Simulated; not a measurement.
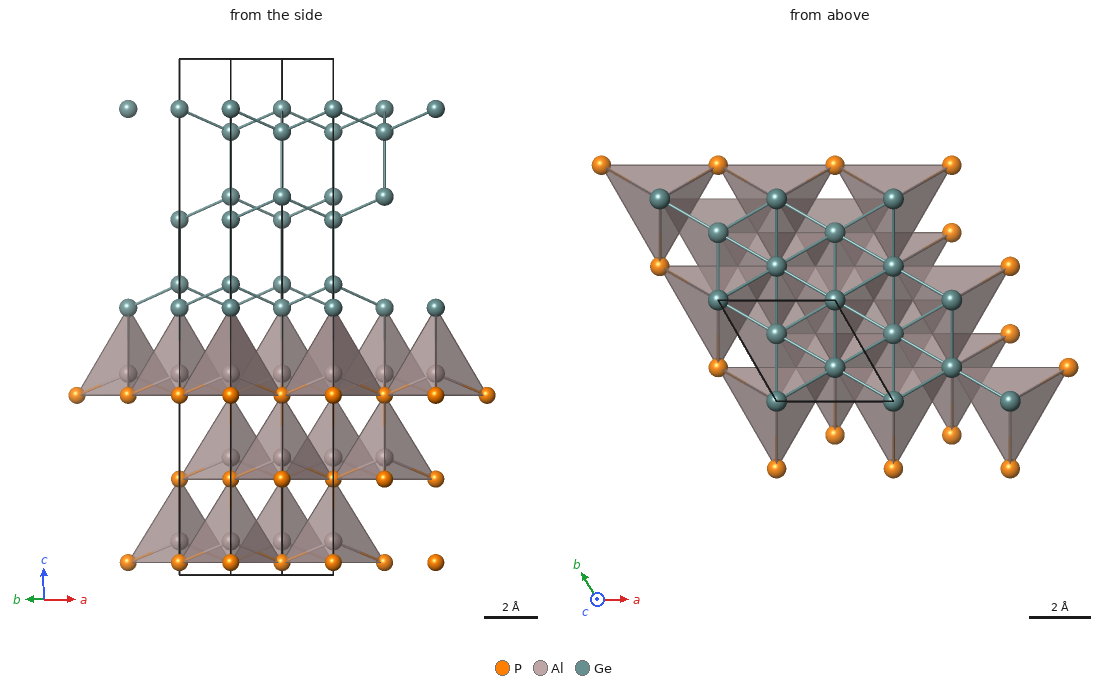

A polyhedral picture of a periodic stack of two materials, seen from the side and from above; the box is the simulation cell in a reduced setting, and 2×2 cells are drawn in the plane (a layer on the cell's face shows at both ends).

> What are the two materials, and along which planes are they stacked?

AlP (1 1 1) (F-43m, 6 atoms) and Ge (1 1 1) (Fd-3m, 6 atoms).

> Give the in-plane cell and the period of the stack.

The in-plane vectors are 3.87 and 3.87 Å long, those of AlP, to which Ge is strained; the stack repeats after 19.5 Å.

The atoms and the stacking vector were relaxed with DFT r2SCAN, scalar-relativistic, plane waves, PAW, the in-plane cell held. The two parents, named as they started, are listed structures, not always the stable forms, and thin layers can change their stacking on relaxation.

Run time: the r2SCAN cell relaxation behind this (12 atoms in its input) took 7.5 min (wall time) on 2 threads of Arm Neoverse V1, with a peak memory of 1.5 GiB. The host was shared with other jobs. The program was a development build.
